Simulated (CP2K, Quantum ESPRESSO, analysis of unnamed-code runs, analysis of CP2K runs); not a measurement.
## Where V_I puts its levels in KI (Fm-3m) (CP2K)

Question: at which Fermi levels does V_I in KI (Fm-3m) change its charge? Model: a cell of 64 host atoms with 1 I taken out.

Method: CP2K Gaussian and plane waves DFT, PBEsol, SR-DZVP basis, GTH potentials; charged supercells in a uniform background, point-charge correction with alignment at far sites; energies and band edges count from a defect-free reference that was run again at each level, in CP2K 2026.2.

## (1) Starting point

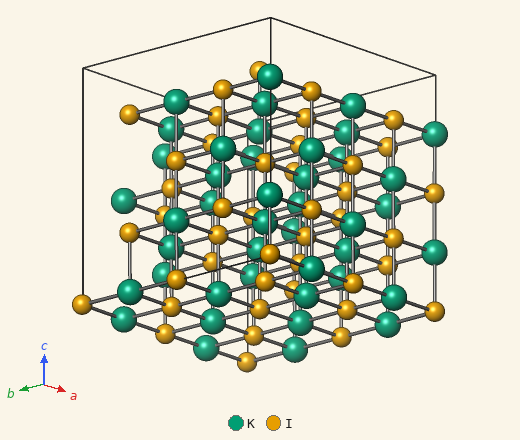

Start, viewed from a free direction; potassium teal, iodine orange. Some periodic images of atoms are drawn too.

The cell holds 63 atoms: 32 K and 31 I. Cell: a = 14.170 Å, b = 14.170 Å, c = 14.170 Å, α = 90.0°, β = 90.0°, γ = 90.0°. It derives from KI (space group Fm-3m). Nearest the centre at fractional (0.250, 0.499, 0.498): K25 at 3.52 Å, K28 at 3.52 Å, K12 at 3.52 Å, K27 at 3.52 Å, K56 at 3.52 Å, K19 at 3.53 Å, I21 at 4.95 Å, I8 at 4.96 Å.

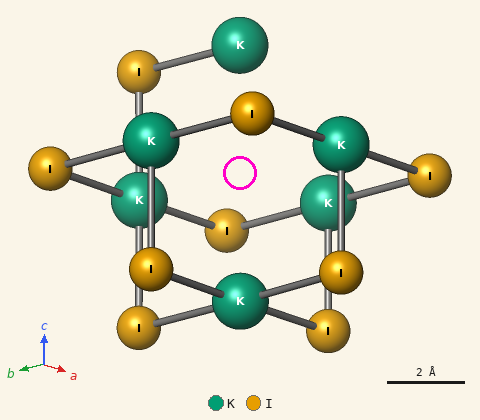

The atoms within 5 Å of the centre. A ring marks the centre wherever it is empty.

Known beforehand: the electronic dielectric constant, 2.96, and the static one, 5.51, from a response run on this crystal (DFPT, PBEsol, Quantum ESPRESSO) at that run's own cell.

The cell's shortest repeat is 14.2 Å.

The lattice is that of the generated start and is not relaxed at this level, so the cell is under some stress. The defect cells started from host positions that belonged to a slightly different cell and were relaxed from there (far atoms can keep part of that offset, which is not corrected); the defect-free reference was therefore run again, with its atoms relaxed in this cell from the symmetric sites after random displacements of about 0.02 Å, and all energies, band edges, site potentials and the largest displacements by state count from it. The distances above are those of the first positions.

## (2) Band edges

Levels are counted from the valence top, which comes from the defect-free supercell, zone centre alone; the energy of the host comes from the defect-free supercell at the defects' own k-points, so that the host's part of the sampling error cancels.

The reference run again (same program, basis, grids and k-point as the defect cells; input and log not shown here) gives a total energy of -34599.587 eV, 0.049 eV below the mismatched cell, a highest filled level at 0.319 eV and a lowest empty one at 4.030 eV on its own zero.

The gap at this level is 3.71 eV.

Test of the sampling: at the zone centre alone the host's energy lies 4 meV an atom above its value on a dense mesh of the primitive cell, both taken in plane waves, close enough for the relaxations.

## (3) Relaxing each charge state

Each state starts from the atoms near the defect displaced at random, so that no symmetry of the ideal site is imposed. An odd electron count needs spin polarisation, and the total moment is held fixed to keep the state apart from its neighbours in spin. Basis functions without a nucleus stand at the vacant site, for electrons that may collect there. Charge −1 is shown in full.

The input, defect.inp:

```
&GLOBAL
  PROJECT defect
  RUN_TYPE GEO_OPT
  PRINT_LEVEL LOW
&END GLOBAL
&FORCE_EVAL
  METHOD QS
  &DFT
    BASIS_SET_FILE_NAME BASIS_MOLOPT
    POTENTIAL_FILE_NAME GTH_POTENTIALS
    CHARGE -1
    &MGRID
      CUTOFF 500
      REL_CUTOFF 45
      NGRIDS 5
    &END MGRID
    &QS
      METHOD GPW
      EPS_DEFAULT 1.0E-10
      EXTRAPOLATION USE_PREV_P
    &END QS
    &SCF
      SCF_GUESS ATOMIC
      EPS_SCF 1.0E-5
      MAX_SCF 150
      ADDED_MOS 16
      CHOLESKY OFF
      EPS_EIGVAL 1.0E-7
      &DIAGONALIZATION ON
        ALGORITHM STANDARD
      &END DIAGONALIZATION
      &MIXING ON
        METHOD BROYDEN_MIXING
        ALPHA 0.4
        BETA 1.5
        NBUFFER 8
      &END MIXING
      &SMEAR ON
        METHOD FERMI_DIRAC
        ELECTRONIC_TEMPERATURE [K] 116.045
      &END SMEAR
    &END SCF
    &XC
      &XC_FUNCTIONAL
        &GGA_X_PBE_SOL
        &END GGA_X_PBE_SOL
        &GGA_C_PBE_SOL
        &END GGA_C_PBE_SOL
      &END XC_FUNCTIONAL
    &END XC
    &PRINT
      &KPOINTS ON
      &END KPOINTS
      &MULLIKEN ON
        &EACH
          QS_SCF 0
          GEO_OPT 0
          CELL_OPT 0
          MD 0
        &END EACH
        ADD_LAST NUMERIC
      &END MULLIKEN
      &MO ON
        ENERGIES T
        OCCUPATION_NUMBERS T
        &EACH
          QS_SCF 0
          GEO_OPT 0
          CELL_OPT 0
          MD 0
        &END EACH
        ADD_LAST NUMERIC
      &END MO
      &E_DENSITY_CUBE ON
        STRIDE 2 2 2
        &EACH
          QS_SCF 0
          GEO_OPT 0
          CELL_OPT 0
          MD 0
        &END EACH
        ADD_LAST NUMERIC
      &END E_DENSITY_CUBE
      &V_HARTREE_CUBE ON
        STRIDE 2 2 2
        &EACH
          QS_SCF 0
          GEO_OPT 0
          CELL_OPT 0
          MD 0
        &END EACH
        ADD_LAST NUMERIC
      &END V_HARTREE_CUBE
    &END PRINT
  &END DFT
  &SUBSYS
    &CELL
      A 14.1697424000 0.0000000000 0.0000000000
      B 0.0000000000 14.1697424000 0.0000000000
      C 0.0000000000 0.0000000000 14.1697424000
      PERIODIC XYZ
    &END CELL
    &COORD
      K   0.0178175719 0.0195510563 0.0326369625
      K   0.0281665719 3.5514390563 3.5628409625
      K   3.5569425719 0.0208330563 3.5327689625
      K   3.5620135719 3.5172890563 0.0304639625
      I   0.0349935719 0.0353250563 3.5565239625
      I   0.0345935719 3.5382370562 0.0326909625
      I   3.5467405719 -0.0164359437 0.0144899625
      I   3.5549585719 3.5450080563 3.5635959625
      K   0.0140245719 0.0099700563 7.0825309625
      K   0.0165765719 3.5693620563 10.6165219625
      K   3.5527815719 0.0080090563 10.5911719625
      K   3.5083610858 3.5573499861 7.0751126034
      I   0.0226615719 0.0402610563 10.6038179625
      I   0.0296195719 3.5503070562 7.0937109625
      I   3.5373185719 0.0077910563 7.0591479625
      I   3.5441495719 3.5395010563 10.6155439625
      K   0.0494955719 7.0674670563 0.0317649625
      K   0.0188385719 10.6174910562 3.5485829625
      K   3.6005322702 7.0523406009 3.5054630673
      K   3.5594855719 10.5711050562 0.0057439625
      I   0.0356815719 7.0877870562 3.5532499625
      I   0.0249495719 10.5983650562 0.0124749625
      I   3.5717105719 7.0560150562 -0.0075350375
      I   3.5332115719 10.5886690562 3.5281229625
      K   -0.0078396529 7.0407481803 7.1019373113
      K   0.0153285719 10.6243320563 10.5955749625
      K   3.5451983688 7.0557525120 10.5279538368
      K   3.5957389777 10.5957886493 7.0239135173
      I   0.0286785719 7.0989410562 10.6222949625
      I   0.0198825719 10.5936900562 7.0677809625
      I   3.5438135719 10.5951770562 10.5798589625
      K   7.0800005719 0.0058330563 0.0262779625
      K   7.0833685719 3.5614250563 3.5751659625
      K   10.6073225719 0.0478800563 3.5718349625
      K   10.5882675719 3.5501860563 0.0165829625
      I   7.0768615719 0.0406980563 3.5522049625
      I   7.0681985719 3.5340440563 0.0426259625
      I   10.6014475719 0.0192710563 0.0457719625
      I   10.6049275719 3.5807280563 3.5519829625
      K   7.0571925719 0.0375690563 7.0786109625
      K   7.0667085719 3.5503980563 10.6072039625
      K   10.6132425719 0.0256010563 10.6115459625
      K   10.6184075719 3.5739150563 7.0734599625
      I   7.0794155719 0.0299470563 10.6009639625
      I   7.0852065719 3.5547760563 7.0902209625
      I   10.5865095719 0.0435380563 7.0852969625
      I   10.5965985719 3.5567330563 10.5923319625
      K   7.0847725719 7.0711450563 0.0286999625
      K   7.0584435719 10.6186780562 3.5453539625
      K   10.6180605719 7.1019110563 3.5571229625
      K   10.6212125719 10.5862140562 0.0319219625
      I   7.0836285719 7.0914130563 3.5574349625
      I   7.1004485719 10.5931740562 0.0213279625
      I   10.6089595719 7.0658460563 0.0207519625
      I   10.6045035719 10.6200220562 3.5607249625
      K   7.0797117766 7.1205564278 7.1014882615
      K   7.0734465719 10.6118250562 10.5987079625
      K   10.6024085719 7.0777880563 10.6109259625
      K   10.5833815719 10.6113390562 7.0787919625
      I   7.0644475719 7.0766220562 10.6030649625
      I   7.0646885719 10.6172270562 7.0687549625
      I   10.5963825719 7.0891590562 7.0929859625
      I   10.5912925719 10.6009540562 10.5992269625
      Ig 3.5442785719 7.0669920563 7.0504849625
    &END COORD
    &KIND Ig
      ELEMENT I
      BASIS_SET DZVP-MOLOPT-SR-GTH-q7
      GHOST T
    &END KIND
    &KIND K
      BASIS_SET DZVP-MOLOPT-SR-GTH-q9
      POTENTIAL GTH-PBE-q9
    &END KIND
    &KIND I
      BASIS_SET DZVP-MOLOPT-SR-GTH-q7
      POTENTIAL GTH-PBE-q7
    &END KIND
    &PRINT
      &ATOMIC_COORDINATES ON
      &END ATOMIC_COORDINATES
      &CELL ON
      &END CELL
    &END PRINT
  &END SUBSYS
  &PRINT
    &FORCES ON
    &END FORCES
  &END PRINT
&END FORCE_EVAL
&MOTION
  &GEO_OPT
    OPTIMIZER BFGS
    MAX_ITER 80
    MAX_FORCE [eV*angstrom^-1] 0.04
    RMS_FORCE [eV*angstrom^-1] 0.04
    MAX_DR 5.0E-2
    RMS_DR 3.0E-2
  &END GEO_OPT
  &CONSTRAINT
    &FIXED_ATOMS
      LIST 64
    &END FIXED_ATOMS
  &END CONSTRAINT
  &PRINT
    &TRAJECTORY ON
    &END TRAJECTORY
    &CELL ON
    &END CELL
    &FORCES ON
    &END FORCES
    &RESTART OFF
    &END RESTART
    &RESTART_HISTORY OFF
    &END RESTART_HISTORY
  &END PRINT
&END MOTION
```

Run with:

```bash
$ OMP_NUM_THREADS=1 cp2k.psmp -i defect.inp -o defect.out
```

Numbers of over 12 decimals in the logs are rounded to 6 here.

Log:

```text
CP2K| version string:                                       CP2K version 2026.2
 CP2K| Input file name                                                defect.inp

[...]
GLOBAL| Basis set file name                                        BASIS_MOLOPT
 GLOBAL| Potential file name                                      GTH_POTENTIALS
[...]
GLOBAL| Project name                                                     defect
 GLOBAL| Run type                                                        GEO_OPT
[...]
GLOBAL| Total number of message passing processes                             1
 GLOBAL| Number of threads for this process                                    1
[...]
CELL| Volume [angstrom^3]:                                          2845.023546
 CELL| Vector a [angstrom]:      14.170     0.000     0.000   |a| =    14.169742
 CELL| Vector b [angstrom]:       0.000    14.170     0.000   |b| =    14.169742
 CELL| Vector c [angstrom]:       0.000     0.000    14.170   |c| =    14.169742
[...]
MO|    269               0.211266               5.748853               0.000000
 MO| Sum:                                                             506.000000
 MO| E(Fermi):            0.146793 a.u.          3.994448 eV
 MO| Band gap:            0.027115 a.u.          0.737828 eV

 The electron density is written in Cube    file format to the file:

 defect-ELECTRON_DENSITY-1_3.cube

 !-----------------------------------------------------------------------------!
                     Mulliken Population Analysis

 #  Atom  Element  Kind  Atomic population                           Net charge
       1     K        1          8.552831                              0.447169
       2     K        1          8.551150                              0.448850
       3     K        1          8.563504                              0.436496
[...]
63     I        2          7.474089                             -0.474089
      64     I        3         -0.000982                              0.000982
 # Total charge                            506.000000                 -1.000000

 !-----------------------------------------------------------------------------!

 ENERGY| Total FORCE_EVAL ( QS ) energy [hartree]          -1259.816211
[key lines of the parts left out:]
Fermi energy:                                                 0.146793
Total energy (extrapolated to T->0):                      -1259.816211
```

It took 6.8 min on 1 thread of Intel Xeon 6975P-C (Granite Rapids), shared host; peak memory 4.6 GiB.

The steps and moves of this run count from the displaced start.

The steps of the relaxation:

```
step  energy less that of the first step (eV)
   0                                   0.0000
   1                                  -0.0179
   2                                  -0.0639
   3                                  -0.0655
```

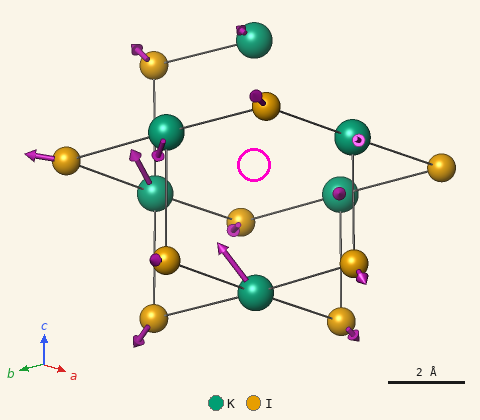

Displacements in the relaxation near the centre, exaggerated; the longest in the cell stands for 0.07 Å. A ring marks the centre wherever it is empty.

The atoms that moved most (Å):

```
atom      dx      dy      dz  length
 K19  -0.042   0.017   0.050   0.068
 K28  -0.057  -0.016   0.033   0.067
 I14  -0.051  -0.026  -0.003   0.057
 I63   0.029   0.034   0.033   0.055
 K56  -0.040  -0.033  -0.015   0.054
 K25   0.031   0.041  -0.015   0.053
 I61   0.031   0.041   0.005   0.052
 I29  -0.043  -0.008   0.027   0.052
```

The atoms nearest to the centre after the run:

```
atom  distance (Å)
 K12         3.485
 K27         3.491
 K19         3.495
 K56         3.496
 K28         3.513
 K25         3.522
 I21         4.977
  I8         4.985
 I45         4.986
 I52         5.000
 I24         5.022
 I14         5.026
 I30         5.028
 I31         5.034
```

Energies on the run's own zero. States near gap, by row:

```
spin  k  band  energy (eV)  filled by count
both  0   249     -9.00e-4                1
both  0   250       0.1898                1
both  0   251       0.1903                1
both  0   252       0.1905                1
both  0   253        3.575                1
both  0   254        4.313                0
both  0   255        5.085                0
both  0   256        5.086                0
both  0   257        5.089                0
```

The states that were run, at the zone centre alone, on 1 thread of Intel Xeon 6975P-C (Granite Rapids), shared host:

```
charge  moment (μB)    outcome  structures computed  largest displacement of a host atom from its site (Å)  lowest empty less highest filled level (eV)     time
     0            1    crashed                    -                                                      -                                            -     15 s
    −1            0  converged                    4                                                   0.09                                         0.74  6.8 min
    +1            0  converged                    5                                                   0.22                                         3.52  9.8 min
```

Against the host's sites the lattice moves most at charge +1 (0.22 Å); the smallest move among the states is 0.09 Å.

## (4) Corrections and levels

A charged cell interacts with its images and the background. The point-charge term, screened by the static dielectric constant, takes that out, and the potential far from the defect is aligned with the host's. Chemical potentials: I (solid I2 (Cmce)) and K (bcc), run alike.

By state, in eV; the first energy still holds the atoms taken out or put in:

```
charge  moment (μB)  energy over the host, electrons at the valence top  point-charge term  potential shift at far sites  its spread  correction
    −1            0                                             317.922              0.262                        -0.015       0.013       0.277
    +1            0                                             311.370              0.262                        -0.109       0.021       0.152
```

Potentials at atomic sites for charge −1, some of the atoms; distances and the model charge refer to the site on which the defect was built:

```
atom  distance from that site (Å)  potential less the host's (eV)  point-charge model (eV)
 K12                        3.485                          -0.101                    0.252
 I21                        4.977                          -0.117                    0.047
 I30                        5.028                          -0.119                    0.043
 K33                        6.074                          -0.109                   -0.034
 K57                        6.149                          -0.110                   -0.038
 K40                        7.880                          -0.090                   -0.065
 K20                        7.908                          -0.091                   -0.065
  I6                        8.637                          -0.121                   -0.098
 I55                        8.670                          -0.122                   -0.098
 I46                        9.988                          -0.114                   -0.107
 K51                       10.596                          -0.123                   -0.128
```

Over the charge states the far sites scatter by a standard deviation of up to 0.02 eV about the model once its mean shift is taken off, which is the uncertainty of the alignment.

Limit set by the element alone; other compounds of these elements are not counted. Chemical potentials from the elements' reference states: I 0.00 eV, K -3.04 eV. Formation energy by charge state (I-rich; gap 3.71 eV):

```
charge  at valence top (eV)  at conduction bottom (eV)  correction included (eV)
    +1                 0.31                       4.02                      0.15
    −1                 6.99                       3.28                      0.28
```

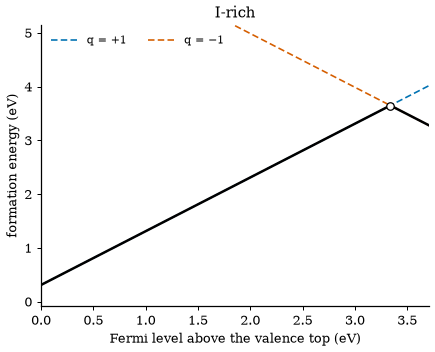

Formation energy against Fermi level; the thick line follows the lowest charge state and circles mark the transition levels.

Limit set by the element alone; other compounds of these elements are not counted. Chemical potentials from the elements' reference states: K 0.00 eV, I -3.04 eV. Formation energies (K-rich), with the Fermi level at the valence top and at the conduction bottom (gap 3.71 eV):

```
charge  at valence top (eV)  at conduction bottom (eV)  correction included (eV)
    +1                -2.73                       0.98                      0.15
    −1                 3.95                       0.24                      0.28
```

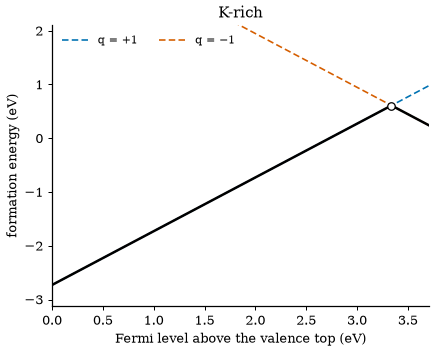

Formation energy against Fermi level; the thick line follows the lowest charge state and circles mark the transition levels.

So at this level: (+1/−1) at 3.34 eV (3.28 without the correction), in a gap of 3.71 eV. Charge 0 was not obtained, so a level that spans it is only the mean of those that it hides. At the zone centre alone a defect band is sampled at one point, which in cells of this size can move these levels by tenths of an eV or more.

Charge transition levels, in eV, zero at the valence-band top of the host:

```
     conduction bottom  valence top
V_I               3.71         0.00
```

```
       level  energy (eV)
V_I  (+1/−1)         3.34
```

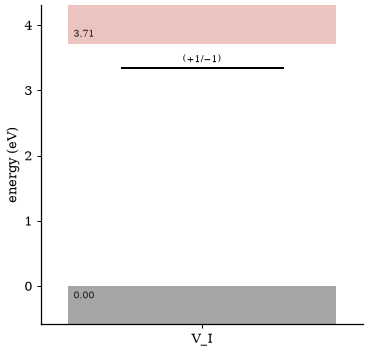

Charge transition levels. Shaded: valence and conduction bands.

## (5) Summary of results

| Item | Value |
| --- | --- |
| gap of the host (CP2K, PBEsol) | 3.71 eV |
| level (plus 1/minus 1), CP2K, PBEsol, SR-DZVP, with orbitals at the vacancy, Γ | 3.34 eV above the valence top |

What this shows: At the level trusted most (CP2K, PBEsol, SR-DZVP, with orbitals at the vacancy, Γ) the charge changes at 3.34 eV (+1/−1) above the valence top, in a gap of 3.71 eV. Charge 0 was not obtained at that level, so a level that spans it is only the mean of the two that it hides, and no sign that this charge is unstable. Of the charges placed (−1 and +1), the lowest changes at 3.34 eV (+1/−1) above the valence top, in a gap of 3.71 eV. Runs with Quantum ESPRESSO plane-wave DFT, PBEsol, PseudoDojo 0.4.1 SR PBEsol standard potentials were made too; they are left aside, since no levels on a mended reference were formed for them. Run too, but set aside: CP2K, HSE06, UZH-DZVP, ADMM, with orbitals at the vacancy, Γ (with potassium this set-up gives total energies about 60 eV a K atom above the first level, unlike all other elements run alike, and the cause was not found). CP2K warns that the screened exchange reaches further than half the cell and that total energies may suffer; neither this nor the small auxiliary basis was tested against a larger cell or plane waves, so the hybrid's gap and levels are rough. Not obtained: charge 0 with moment 1 μB (crashed). The formation energy turns negative for some Fermi levels (K-rich), which would push the Fermi level away from there. Only the charges −1 and +1 were placed; others may be stable too. Keep in mind: PBEsol makes the gap too small and tends to spread out bound carriers; spin–orbit coupling, which can matter with heavy atoms, is left out.

[Logs are printed without paths, hosts, clocks, repeated set-up lines and the standing remarks that a program may print on its own settings, such as how far it seeks lower states.]

[Hosts, paths, dates, database ids (printed as entryN), source tags and the programs' standing remarks are cut or masked in the printed files.]

[For some hosts the program warned that the k-mesh of the response run may be too coarse for force constants and the static dielectric constant; such warnings are not shown here.]

[Charge tables in the logs are Mulliken or Hirshfeld populations, whose sizes and signs can differ; where basis functions stand at a vacancy, SIESTA counts their charge against the missing atom's valence.]

[In relaxation paths of CP2K, step 0 can be the structure after the first move, since the trajectory file begins there, and the last row can be the final structure solved once more.]

[This study's Quantum ESPRESSO runs used version 7.5.]
